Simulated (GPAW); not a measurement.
# How PbO2 (Plattnerite) absorbs and reflects light

Aim: the dielectric function of PbO2 (Plattnerite), and the optical constants that follow from it.

Main program and level: GPAW 26.7.0; DFT, PBE, plane-wave PAW (GPAW data sets), scalar-relativistic, RPA, optical limit.

### 1. Starting point

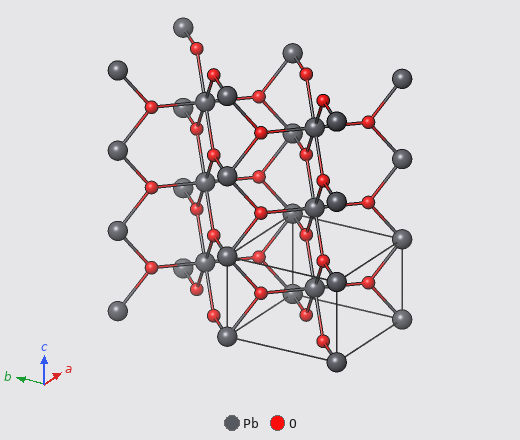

The starting structure, seen from a free direction (lead dark grey, oxygen red). 1×2×3 cells are drawn. Some periodic images of atoms are drawn too.

Coordinates:

```
Pb O
1.0
     4.95770    0.00000    0.00000
     0.00000    4.95770    0.00000
     0.00000    0.00000    3.38790
Pb O
2 4
Direct
  0.50000 0.50000 0.50000
  0.00000 0.00000 0.00000
  0.80720 0.19280 0.50000
  0.69280 0.69280 0.00000
  0.19280 0.80720 0.50000
  0.30720 0.30720 0.00000
```

### 2. Ground state

The self-consistent density comes first; it also tells whether there is a gap, which decides the occupations and the need for a Drude term.

This step: DFT, PBE, plane-wave PAW (GPAW data sets), scalar-relativistic, ground state (GPAW 26.7.0).

Contents of gs.py:

```python
from ase import Atoms
from ase.dft.bandgap import bandgap
from gpaw import GPAW, PW, FermiDirac

atoms = Atoms(['Pb', 'Pb', 'O', 'O', 'O', 'O'],
              cell=[[4.95770000, 0.00000000, 0.00000000],
                    [0.00000000, 4.95770000, 0.00000000],
                    [0.00000000, 0.00000000, 3.38790000]],
              scaled_positions=[[0.50000000, 0.50000000, 0.50000000],
                                [0.00000000, 0.00000000, 0.00000000],
                                [0.80720000, 0.19280000, 0.50000000],
                                [0.69280000, 0.69280000, 0.00000000],
                                [0.19280000, 0.80720000, 0.50000000],
                                [0.30720000, 0.30720000, 0.00000000]],
              pbc=[True, True, True])
atoms.calc = GPAW(mode=PW(400), xc='PBE', kpts={'size': (5, 5, 7), 'gamma': True},
                  occupations=FermiDirac(0.05), maxiter=150, txt='gs.txt')
print('energy (eV)', atoms.get_potential_energy())
print('Fermi level (eV)', atoms.calc.get_fermi_level())
print('valence electrons', atoms.calc.get_number_of_electrons())
print('gap (eV)', bandgap(atoms.calc, output=None)[0])
print('direct gap (eV)', bandgap(atoms.calc, direct=True, output=None)[0])
atoms.calc.write('gs.gpw')
```

On the command line:

```sh
$ OMP_NUM_THREADS=1 python gs.py
```

Numbers of over 12 decimals in the logs are rounded to 6 here.

The program printed:

```text
__  _  _
 | _ |_)|_||  |
 |__||  | ||/\| - 26.7.0

Versions:
  Python: 3.12.14
  ASE:    3.29.0
  Numpy:  2.5.5
  Scipy:  1.18.1
  Libxc:  7.0.0

Input parameters:
  mode=PW(ecut=400.0),
  kpts=MonkhorstPack(size=(5, 5, 7), gamma=True),
  maxiter=150,
  occupations=Occupations(name='fermi-dirac', width=0.05, fixmagmom=False),
  xc=XC(name='PBE')

Diagonalizing LCAO Hamiltonian
Converting LCAO to pw mode
    .-----------.
   /|           |
  / |           |
 *  | O  Pb     |
 |  .------O----.
 | /       O   /
 |/   O       /
 Pb----------*

Atoms  # Å, Bohr magnetons
|   | symbol |        x |        y |        z |    initial magnetic moments |
| 0 |     Pb | 2.478850 | 2.478850 | 1.693950 | ( 0.0000,  0.0000,  0.0000) |
| 1 |     Pb | 0.000000 | 0.000000 | 0.000000 | ( 0.0000,  0.0000,  0.0000) |
| 2 |      O | 4.001855 | 0.955845 | 1.693950 | ( 0.0000,  0.0000,  0.0000) |
| 3 |      O | 3.434695 | 3.434695 | 0.000000 | ( 0.0000,  0.0000,  0.0000) |
| 4 |      O | 0.955845 | 4.001855 | 1.693950 | ( 0.0000,  0.0000,  0.0000) |
| 5 |      O | 1.523005 | 1.523005 | 0.000000 | ( 0.0000,  0.0000,  0.0000) |

Unit cell  # Å
| periodic |        x |        y |        z |  lengths |    angles |
|      yes | 4.957700 | 0.000000 | 0.000000 | 4.957700 | 90.000000 |
|      yes | 0.000000 | 4.957700 | 0.000000 | 4.957700 | 90.000000 |
|      yes | 0.000000 | 0.000000 | 3.387900 | 3.387900 | 90.000000 |

Number of symmetries: 8
Symmetry operations  # r_c * U_cc + t_c -> r_c
|   | kind |            matrix            |
| 0 |  E   |  1, 0, 0,  0, 1, 0,  0, 0, 1 |
| 1 |  σ   |  1, 0, 0,  0, 1, 0,  0, 0,-1 |
| 2 |  σ   |  0, 1, 0,  1, 0, 0,  0, 0, 1 |
| 3 |  C2  |  0, 1, 0,  1, 0, 0,  0, 0,-1 |
| 4 |  σ   |  0,-1, 0, -1, 0, 0,  0, 0, 1 |
| 5 |  C2  |  0,-1, 0, -1, 0, 0,  0, 0,-1 |
| 6 |  C2  | -1, 0, 0,  0,-1, 0,  0, 0, 1 |
| 7 |  i   | -1, 0, 0,  0,-1, 0,  0, 0,-1 |

BZ-sampling:
  Number of BZ points: 175
  Number of IBZ points: 36

  Monkhorst-Pack size: [5, 5, 7]
  Monkhorst-Pack shift: [0, 0, 0]

K-points  # in reciprocal-cell coordinates
|     |                                coordinates |     weight |
|   0 | (  0.00000000,   0.00000000,   0.00000000) | 0.00571429 |
|   1 | (  0.00000000,   0.00000000,   0.14285714) | 0.01142857 |
|   2 | (  0.00000000,   0.00000000,   0.28571429) | 0.01142857 |
|   3 | (  0.00000000,   0.00000000,   0.42857143) | 0.01142857 |
|   4 | (  0.20000000,  -0.20000000,   0.00000000) | 0.01142857 |
|   5 | (  0.20000000,  -0.20000000,   0.14285714) | 0.02285714 |
|   6 | (  0.20000000,  -0.20000000,   0.28571429) | 0.02285714 |
|   7 | (  0.20000000,  -0.20000000,   0.42857143) | 0.02285714 |
|   8 | (  0.20000000,   0.00000000,   0.00000000) | 0.02285714 |
|   9 | (  0.20000000,   0.00000000,   0.14285714) | 0.04571429 |
| ... |                                            |            |
|  35 | (  0.40000000,   0.40000000,   0.42857143) | 0.02285714 |

Plane wave coefficients: 1535
Cutoff: 400.0 eV

Spin-components: 1 (collinear spins)
Bands:           34
Projectors:      32
Spin-degeneracy: 2
Datatype:        complex128

Parallelization:
  kpt:    1
  domain: 1
  band:   1

Density:
  Valence electrons: 52.0
  Components: 1
  Grid points: [24 24 16]
  Charge: 0.0  # |e|

Potential:
  Grid points: [24 24 16]

species:
  Pb:
    name:    Lead
    id:
    Z:       82.0
    valence: 14
    core:    68
    charge:  0.0  # [|e|]
    compensation charges:
      type: gauss
      rc: 0.38  # [Å]
      lmax: 2
    cutoffs:
      filter: 2.36  # [Å]
      core: 2.43  # [Å]
    projectors
    | kind |    occ | energy [eV] | rcut [Å] |
    |   6s |  2.000 |     -11.969 |    1.259 |
    |   6p |  2.000 |      -3.506 |    1.275 |
    |   5d | 10.000 |     -21.211 |    1.217 |
    |    s |        |      15.243 |    1.259 |
    |    p |        |      23.705 |    1.275 |
    |    d |        |       6.001 |    1.217 |

    Using partial waves for Pb as LCAO basis

  O:
    name:    Oxygen
    id:
    Z:       8.0
    valence: 6
    core:    2
    charge:  0.0  # [|e|]
    compensation charges:
      type: gauss
      rc: 0.21  # [Å]
      lmax: 2
    cutoffs:
      filter: 1.17  # [Å]
      core: 0.83  # [Å]
    projectors
    | kind |    occ | energy [eV] | rcut [Å] |
    |   2s |  2.000 |     -23.961 |    0.688 |
    |   2p |  4.000 |      -9.029 |    0.598 |
    |    s |        |       3.251 |    0.688 |
    |    p |        |      18.182 |    0.598 |
    |    d |        |       0.000 |    0.619 |

    Using partial waves for O as LCAO basis

Reference energy: -1142712.335933  # eV

eigensolver:
  PPCG
  Converge bands: occupied
  niter=2

density mixing:
  MSR1-Mixer
  Pratt-step length: 0.05
  Maximum mixing coefficient: 0.75
  Old densities: 10
  SVD Regularization: 0.005
  Good broyden scale: 1.0
  Trust region scale: 1.0
  Backstep threshold: 4.0
  History deletion threshold: 6.0
  Fourier metric: weight=20.0, sigma=0.015

occupation numbers:
  Fermi-Dirac:
    width: 0.0500  # eV

poisson solver:
  ecut: 3200.0  # eV

xc functional:
  name: PBE with 2 nearest neighbor stencil

convergence criteria:
- Maximum [total energy] change in last 3 cyles: 0.0005 eV / valence electron
- Maximum integral of absolute [dens]ity change: 0.0001 electrons / valence electron
- Maximum integral of absolute [eigenst]ate change: 4e-08 eV^2 / valence electron
maximum number of iterations: 150

SCF iterations
|iter     |      energy | eigst |  dens |
|iter:   1||  -29.863378 | +0.24 |       |
|iter:   2||  -28.812845 | -1.31 | -0.91 |
|iter:   3||  -25.889664 | -0.53 | -0.97 |
|iter:   4||  -25.841145 | -2.65 | -1.46 |
|iter:   5||  -25.841090 | -3.23 | -1.84 |
|iter:   6||  -25.841697c| -4.64 | -2.88 |
|iter:   7||  -25.841880c| -4.96 | -3.24 |
|iter:   8||  -25.841820c| -5.16 | -3.41 |
|iter:   9||  -25.841822c| -6.74 | -4.13c|
|iter:  10||  -25.841822c| -7.77c| -4.70c|

Converged in 10 steps
SCF loop duration: 33.809 s (3.381 s/step)
Energy contributions relative to reference atoms: (reference = -1142712.335933)

Energy contributions:
  Kinetic:          46.483489
  Coulomb:         -31.863293
  Zero:             -0.786747
  External:          0.000000
  Xc:              -39.674241
  Entropy:          -0.002061
  Spinorbit:         0.000000
  ----------------------------
  Free energy:     -25.842852
  Extrapolated:    -25.841822

dipole moment: (-20.163948, -20.163948, -33.003621)  # |e|*Ang

Fermi level: 5.333
Eigenvalues  # (at kpt = [0.000, 0.000, 0.000])
| band index |      eig [eV] | occ [0-2] |
|          0 |       -13.396 |     2.000 |
|        ... |               |           |
|         19 |         3.397 |     2.000 |
|         20 |         3.472 |     2.000 |
|         21 |         4.622 |     2.000 |
|         22 |         4.622 |     2.000 |
|         23 |         4.637 |     2.000 |
|         24 |         4.637 |     2.000 |
|         25 |         4.637 |     2.000 |
|         26 |         5.319 |     1.144 |
|         27 |         9.711 |     0.000 |
|         28 |        11.114 |     0.000 |
|         29 |        11.114 |     0.000 |
|         30 |        14.950 |     0.000 |
|         31 |        15.257 |     0.000 |
|         32 |        16.510 |     0.000 |
|         33 |        19.164 |     0.000 |

No gap
No difference between direct/indirect transitions

--- standard output ---
energy (eV) -25.841822
Fermi level (eV) 5.333412
valence electrons 52.0
gap (eV) 0.0
direct gap (eV) 0.0
```

It took 37 s on 1 thread of Arm Neoverse V1, shared host; peak memory 0.18 GiB.

Numbers from this step:

```
energy       : -25.84 eV
Fermi energy : 5.333 eV
electrons    : 52
```

There are states at the Fermi level within the smearing, so the occupations stay smeared and the carriers get a Drude term.

### 3. Bands for the response

The response needs many more empty bands than the density does.

This step: DFT, PBE, plane-wave PAW (GPAW data sets), scalar-relativistic, bands at fixed density (GPAW 26.7.0).

Contents of nscf.py:

```python
from ase.dft.bandgap import bandgap
from gpaw import GPAW, FermiDirac

calc = GPAW('gs.gpw').fixed_density(kpts={'size': (8, 8, 10), 'gamma': True}, nbands=66, convergence={'bands': 60},
                                    occupations=FermiDirac(0.05), txt='nscf.txt')
print('gap (eV)', bandgap(calc, output=None)[0])
print('direct gap (eV)', bandgap(calc, direct=True, output=None)[0])
calc.write('full.gpw', mode='all')
```

On the command line:

```sh
$ OMP_NUM_THREADS=1 python nscf.py
```

The program printed:

```text
Diagonalizing LCAO Hamiltonian
Converting LCAO to pw mode
convergence criteria:
- Maximum integral of absolute [eigenst]ate change: 4e-08 eV^2 / valence electron
maximum number of iterations: 150

SCF iterations
|iter     |      energy | eigst |  dens |
|iter:   1||             | +3.08 |       |
|iter:   2||             | +1.96 |       |
|iter:   3||             | +0.94 |       |
|iter:   4||             | -0.05 |       |
|iter:   5||             | -0.69 |       |
|iter:   6||             | -1.34 |       |
|iter:   7||             | -1.86 |       |
|iter:   8||             | -2.48 |       |
|iter:   9||             | -3.01 |       |
|iter:  10||             | -3.60 |       |
|iter:  11||             | -4.08 |       |
|iter:  12||             | -4.63 |       |
|iter:  13||             | -5.06 |       |
|iter:  14||             | -5.57 |       |
|iter:  15||             | -5.95 |       |
|iter:  16||             | -6.31 |       |
|iter:  17||             | -6.95 |       |
|iter:  18||             | -7.42c|       |
SCF steps: 18
  __  _  _
 | _ |_)|_||  |
 |__||  | ||/\| - 26.7.0

Versions:
  Python: 3.12.14
  ASE:    3.29.0
  Numpy:  2.5.5
  Scipy:  1.18.1
  Libxc:  7.0.0

Input parameters:
  mode=PW(ecut=400.0),
  convergence={'bands': 60},
  gpts=array([24, 24, 16]),
  kpts=MonkhorstPack(size=(8, 8, 10), gamma=True),
  maxiter=150,
  nbands=66,
  occupations=Occupations(name='fermi-dirac', width=0.05, fixmagmom=False),
  parallel={},
  xc=XC(name='PBE')

--- standard output ---
gap (eV) 0.0
direct gap (eV) 0.0
```

Wall time 6.4 min (1 thread); peak memory 0.41 GiB.

### 4. Dielectric function, RPA

Local fields let the induced charge screen the field inside the cell, which as a rule lowers ε, most along directions where the density is uneven.

This step: DFT, PBE, plane-wave PAW (GPAW data sets), scalar-relativistic, RPA, optical limit (GPAW 26.7.0).

Contents of df.py:

```python
from gpaw.response.df import DielectricFunction

df = DielectricFunction('full.gpw', frequencies={'type': 'nonlinear', 'domega0': 0.03, 'omega2': 8},
                        ecut=80,
                        eta=0.1,
                        nbands=60,
                        rate=0.1,
                        txt='df.txt')
for direction in ['x', 'z']:
    df.get_dielectric_function(xc='RPA', direction=direction, filename=f'df_{direction}.csv')
```

On the command line:

```sh
$ OMP_NUM_THREADS=1 python df.py
```

The program printed:

```text
Using integrator: PointIntegrator
NonLinearFrequencyDescriptor(from 0.000 to 49.845 eV, 465 points)
Nonperiodic BCs:  [False False False]
Using integrator: PointIntegrator
NonLinearFrequencyDescriptor(from 0.000 to 49.845 eV, 465 points)
Nonperiodic BCs:  [False False False]
Using integrator: PointIntegrator

Calculating chi0 body with:
    Ground state adapter containing:
    Number of spins: 1
    Number of kpoints: 640
    Number of irreducible kpoints: 126
    Number of completely occupied states: 22
    Number of partially occupied states: 27

    Linear response parametrization:
    q_c: [0.0, 0.0, 0.0]
    Number of frequency points: 465
    Planewave cutoff: 80.0
    Number of bands: 60
    Number of planewaves: 145
    Broadening (eta): 0.1

Integrating chi0 body.

Symmetries of q_c:
    Direct symmetries (Uq -> q): 8
    Indirect symmetries (TUq -> q): 0
In total 8 allowed symmetries.

126 groups of equivalent kpoints. 80.3125% reduction.

Integral kind: spectral function

Calculating chi0 optical extensions with:
    Ground state adapter containing:
    Number of spins: 1
    Number of kpoints: 640
    Number of irreducible kpoints: 126
    Number of completely occupied states: 22
    Number of partially occupied states: 27

    Linear response parametrization:
    Number of frequency points: 465
    Planewave cutoff: 80.0
    Number of bands: 60
    Number of planewaves: 145
    Broadening (eta): 0.1
Integrating chi0 head and wings.

Symmetries of q_c:
    Direct symmetries (Uq -> q): 8
    Indirect symmetries (TUq -> q): 0
In total 8 allowed symmetries.

126 groups of equivalent kpoints. 80.3125% reduction.

Integral kind: spectral function wings

Calculating drude chi0 with:
    Number of frequency points:465
    Plasma frequency decay rate: 0.1 eV

    Ground state adapter containing:
    Number of spins: 1
    Number of kpoints: 640
    Number of irreducible kpoints: 126
    Number of completely occupied states: 22
    Number of partially occupied states: 27

Symmetries of q_c:
    Direct symmetries (Uq -> q): 8
    Indirect symmetries (TUq -> q): 0
In total 8 allowed symmetries.

126 groups of equivalent kpoints. 80.3125% reduction.

Integral kind: intraband
Plasma frequency:
[[0.74-0.j 0.  +0.j 0.  +0.j]
 [0.  +0.j 0.74-0.j 0.  +0.j]
 [0.  +0.j 0.  +0.j 1.61+0.j]]
```

The job ended after 76 s (1 thread; peak memory 0.69 GiB).

The Im ε has structure finer than the step of the table below, so its rows give means over 1 eV, whole bins alone (the curve runs from 0.305 to 24.8 eV). Peaks (eV: height): E ∥ x 0.8: 4.72, 1.9: 3.25, 4.2: 6.21, 7.8: 4.76, 13.8: 2.73; E ∥ z 0.9: 3.49, 1.6: 3.97, 2.2: 4.41, 3.1: 4.42, 4.2: 5.22, 5.5: 5.61, 7.6: 9.93.

Sum at mesh points, not converged in k. Im ε against photon energy; means over each step:

```csv
photon energy (eV),E ∥ x,E ∥ z
1,3.17,2.97
2,2.97,3.46
3,2.57,3.69
4,5.25,4.67
5,3.98,4.46
6,2.74,3.81
7,2.93,6.91
8,4.02,6.39
9,2.78,3.51
10,2.20,1.94
11,1.94,1.84
12,1.82,2.40
13,2.40,1.73
14,2.35,1.67
15,1.85,1.56
16,1.51,1.61
17,1.18,1.31
18,0.967,0.957
19,0.880,0.760
20,0.762,0.554
21,0.698,0.611
22,0.833,0.726
23,0.859,0.731
24,0.699,0.568
```

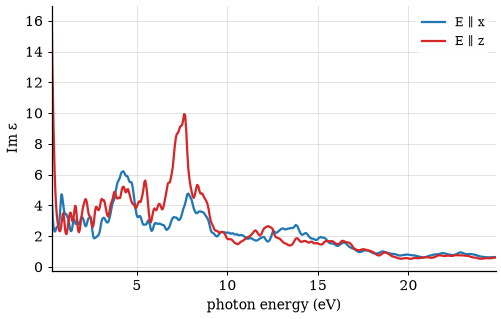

Im ε against photon energy.

Values under 1 per cm are given as 1; sum at mesh points, not converged in k. Absorption coefficient against photon energy:

```csv
photon energy (eV),E ∥ x (1/cm),E ∥ z (1/cm)
2.5,1.7e5,1.5e5
5.0,5.5e5,4.4e5
7.5,6.7e5,1.5e6
10.0,8.7e5,1.1e6
12.5,9.7e5,1.5e6
15.0,1.3e6,1.2e6
17.5,1.1e6,1.4e6
20.0,9.9e5,7.9e5
22.5,1.0e6,9.8e5
```

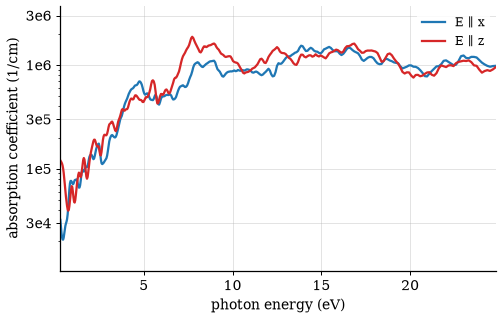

Absorption coefficient against photon energy.

The reflectivity at normal incidence has structure finer than the step of the table below, so its rows give means over 1 eV, whole bins alone (the curve runs from 0.305 to 24.8 eV). Peaks (eV: height): E ∥ x 0.8: 26.6, 4.7: 27.5, 8.0: 24.4, 9.0: 23.5, 14.0: 20.6, 15.5: 19.4, 16.6: 19.1; E ∥ z 5.5: 25.8, 7.8: 46.9, 9.0: 43.5, 12.6: 25.2, 17.0: 23.9, 19.0: 19.0.

Sum at mesh points, not converged in k. Reflectivity at normal incidence against photon energy; means over each step:

```csv
photon energy (eV),E ∥ x (%),E ∥ z (%)
1,22.2,20.7
2,19.6,22.2
3,19.0,22.2
4,25.7,23.7
5,21.0,22.0
6,14.4,19.9
7,15.4,29.7
8,21.9,39.1
9,19.6,38.4
10,13.6,25.9
11,12.0,13.4
12,10.00,18.1
13,14.1,19.9
14,18.2,14.7
15,17.0,14.4
16,16.4,16.2
17,16.5,20.4
18,11.6,18.7
19,10.2,16.3
20,7.56,8.84
21,5.04,5.60
22,6.06,6.05
23,7.05,7.54
24,7.29,6.33
```

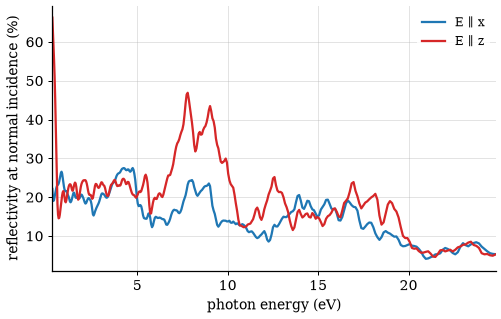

Reflectivity at normal incidence against photon energy.

The loss function −Im 1/ε at q → 0 has structure finer than the step of the table below, so its rows give means over 1 eV, whole bins alone (the curve runs from 0.305 to 24.8 eV). Peaks (eV: height): E ∥ x 9.3: 0.452, 17.3: 1.03, 18.0: 1.06, 19.4: 1.11, 23.9: 1.11; E ∥ z 0.6: 0.258, 10.5: 0.664, 18.4: 1.34, 19.4: 1.72, 23.9: 1.23.

Sum at mesh points, not converged in k. Loss function −Im 1/ε at q → 0 against energy loss; means over each step:

```csv
energy loss (eV),E ∥ x,E ∥ z
1,0.0622,0.0935
2,0.0795,0.0691
3,0.0696,0.0771
4,0.0975,0.0972
5,0.221,0.125
6,0.214,0.133
7,0.182,0.0952
8,0.212,0.160
9,0.360,0.253
10,0.386,0.499
11,0.421,0.501
12,0.373,0.401
13,0.337,0.584
14,0.417,0.578
15,0.532,0.619
16,0.658,0.613
17,0.858,0.773
18,0.962,1.06
19,1.02,1.34
20,1.00,1.37
21,0.843,1.00
22,0.809,0.920
23,0.858,1.04
24,1.05,1.12
```

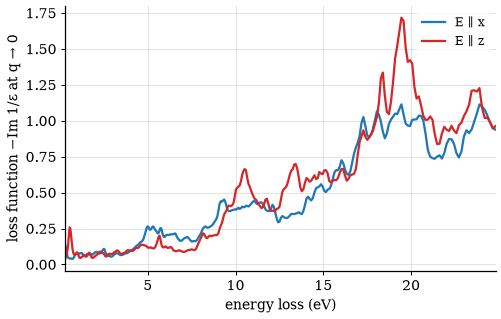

Loss function −Im 1/ε at q → 0, plotted against energy loss.

The Im ε, E ∥ x has structure finer than the step of the table below, so its rows give means over 2 eV, whole bins alone (the curve runs from 0.305 to 24.8 eV). Peaks (eV: height): without local fields 0.8: 4.83, 1.9: 3.33, 4.2: 6.70, 7.8: 4.35, 13.8: 3.17; with local fields 0.8: 4.72, 1.9: 3.25, 4.2: 6.21, 7.8: 4.76, 13.8: 2.73.

Sum at mesh points, not converged in k. Im ε, E ∥ x against photon energy; means over each step:

```csv
photon energy (eV),without local fields,with local fields
2,2.83,2.75
4,4.85,4.61
6,2.92,2.80
8,3.53,3.65
10,2.23,2.16
12,2.23,1.95
14,2.64,2.25
16,1.82,1.55
18,1.10,0.976
20,0.773,0.747
22,0.935,0.823
```

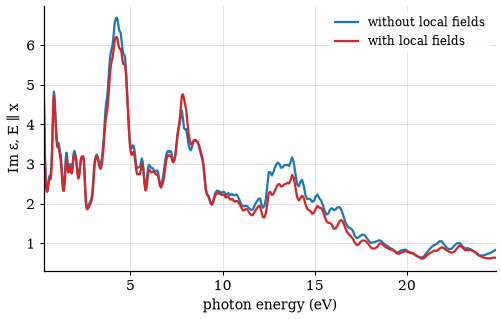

Im ε, E ∥ x, plotted against photon energy.

Optical constants at common wavelengths, from n + ik = √ε:

```csv
wavelength (nm),n x,k x,R (%) x,1/α x,n z,k z,R (%) z,1/α z
1064,2.45,0.663,20.6,128 nm,2.66,0.454,21.7,186 nm
800,2.47,0.620,20.5,103 nm,2.70,0.684,23.7,93 nm
633,2.43,0.667,20.4,76 nm,2.76,0.615,23.9,82 nm
532,2.38,0.662,19.7,64 nm,2.42,0.724,20.8,58 nm
405,2.53,0.595,21.0,54 nm,2.56,0.861,23.7,37 nm
365,2.48,0.584,20.3,50 nm,2.42,0.680,20.4,43 nm
308,2.54,1.122,26.3,22 nm,2.43,0.919,23.0,27 nm
```

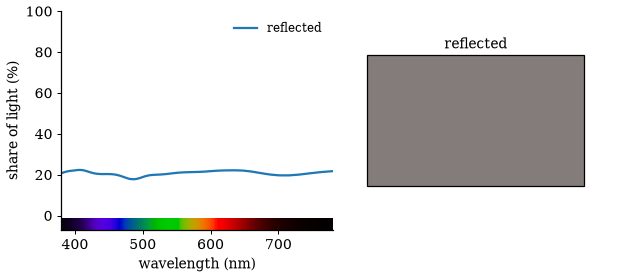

Light reflected across the visible range, with the colour that it makes of daylight (sRGB).

A polished face would reflect 21 % of daylight and look grey (CIE x = 0.322, y = 0.332 under D65).

### 5. Results

In words: At this level (PBE, RPA) PbO2 is a metal. The mesh is too coarse to trust the carriers' weight, the reflectivity or the colour to better than tens of per cent. A polished face would reflect 21 % of daylight and look grey (CIE x = 0.322, y = 0.332 under D65). The carriers' damping of 0.1 eV is typed, not computed; it shapes the response at the lowest energies. Spin-orbit coupling is left out although heavy atoms are present. The curves end at 25 eV, about where the summed bands run out. In this version of GPAW the matrix elements of the optical limit are incomplete, which can lower ε − 1 by up to a tenth where first-row anions or d states rule, and shift it by more in d metals. GPAW's carrier term has the form −ωp²/(ω + i·rate)², which damps like twice the rate and fails at low energy, so the curves leave the lowest energies out. The sum runs over mesh points 0.19 Å⁻¹ apart with no interpolation, so peaks are partly noise of the mesh, and the Drude plasma energy, a sum over the Fermi surface, isn't converged.

[Machine, clock and banner lines and Python warnings are left out of the logs.]

[Logs are printed without paths, hosts, clocks, repeated set-up lines and the standing remarks that a program may print on its own settings, such as how far it seeks lower states.]

[Hosts, paths, dates, database ids (printed as entryN), source tags and the programs' standing remarks are cut or masked in the printed files.]
